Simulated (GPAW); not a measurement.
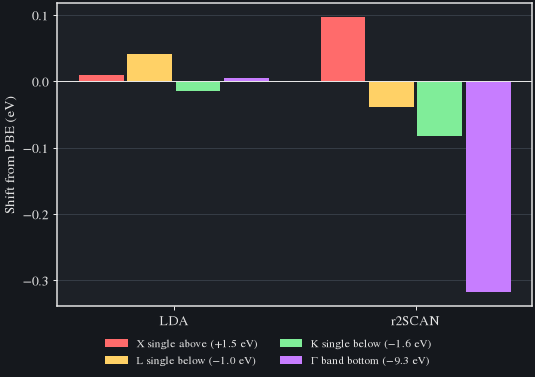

Levels near the Fermi level of fcc Cu, space group Fm-3m (No. 225), 1 atom in the primitive cell (cubic a = 3.615 Å), a metal, by three methods on one cell and mesh, as shifts from PBE. Each level is counted from the Fermi level of its run and named by k point, degeneracy (spin aside) and side; the legend gives its PBE energy; the band bottom is the lowest valence level above the core-like shells.

Which method departs most from PBE, and how?

r2SCAN: it moves X single above by +0.10 eV, L single below by −0.04 eV, K single below by −0.08 eV and Γ band bottom by −0.32 eV. The other methods stay within 0.04 eV of PBE.

How does the occupied bandwidth compare?

The Fermi level lies 9.34 eV (LDA), 9.34 eV (PBE) and 9.66 eV (r2SCAN) above the band bottom.

| method | X single above (eV) | L single below (eV) | K single below (eV) | Γ band bottom (eV) |
| --- | --- | --- | --- | --- |
| LDA | 1.52 | −0.95 | −1.66 | −9.34 |
| PBE | 1.51 | −0.99 | −1.64 | −9.34 |
| r2SCAN | 1.61 | −1.03 | −1.72 | −9.66 |

Settings. LDA: the program's PAW data sets (release 1.2.1) made for this functional, 16×16×16 k mesh, 600 eV cutoff, Fermi-Dirac smearing of 0.05 eV (GPAW). PBE: GPAW PAW data sets (gpaw-data 1.2.1), 16×16×16 k mesh, 600 eV cutoff, Fermi-Dirac smearing of 0.05 eV (GPAW). r2SCAN: GPAW PAW data sets (gpaw-data 1.2.1), 16×16×16 k mesh, 600 eV cutoff, Fermi-Dirac smearing of 0.05 eV (GPAW 26.7.0). No spin polarisation or spin-orbit coupling.

The cell was derived from a database entry in an earlier step, so it needn't be the measured one. r2SCAN: the PAW data sets were made with another functional. The Fermi levels are those of this mesh and smearing.

Wall-clock times: PBE band structure, 23 s; LDA band structure, 26 s; r2SCAN band structure, 70 s. They ran on one thread of Arm Neoverse V1. Each time covers all that its run computed. The hosts were shared, so the times are rough.
